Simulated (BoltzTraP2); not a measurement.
# AlP: Seebeck coefficient across the gap

AlP (space group P6₃mc, No. 186), a = 3.835 Å and c = 6.299 Å. Bands from the unnamed code with LDA, interpolated and summed by BoltzTraP2 with a constant relaxation time.

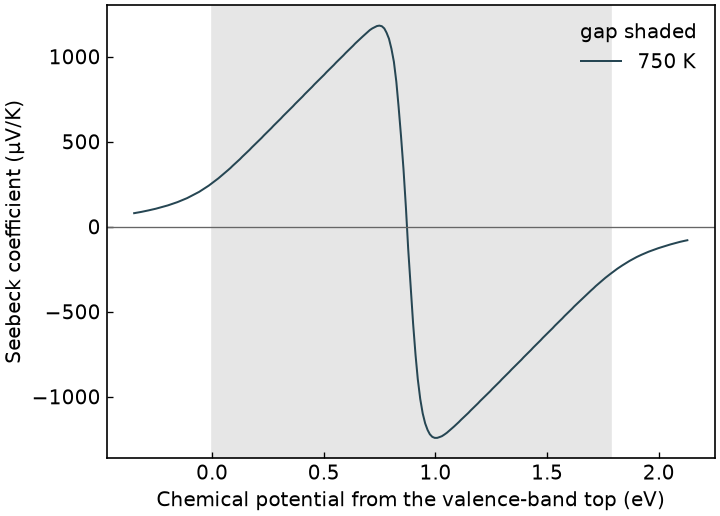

At 750 K S reaches 1183 µV/K on the hole side of the gap and −1242 µV/K on the electron side. It passes through zero at 0.87 eV, where the parts of holes and electrons cancel, close to the middle of the gap. The rule of Goldsmid and Sharp, E_g ≈ 2e|S|T at the largest |S|, gives 1.86 eV; the gap of these bands is 1.79 eV. LDA tends to make gaps too small, and the peaks with them. This is not the usual form of AlP, which has the space group F4̄3m.

Unless a measurement is named, the values are calculated.

Wall times in the study that this comes from, which may hold more runs than are used here (LDA, AlP, 4 atoms), all on 2 threads of Intel Xeon Platinum 8375C at 2.90GHz (Ice Lake), shared host:

| program | run | k-mesh | cutoff | dense mesh | wall time |
| --- | --- | --- | --- | --- | --- |
| unnamed code | cell relaxation | 9×9×4 | 420 eV | – | 5.1 s |
| unnamed code | SCF, dense-mesh levels and bands, from a saved state | 9×9×4 | 420 eV | 18×18×10 | 11 s |
| BoltzTraP2 | BoltzTraP2 interpolation and integration | – | – | 18×18×10 | 6.2 s |
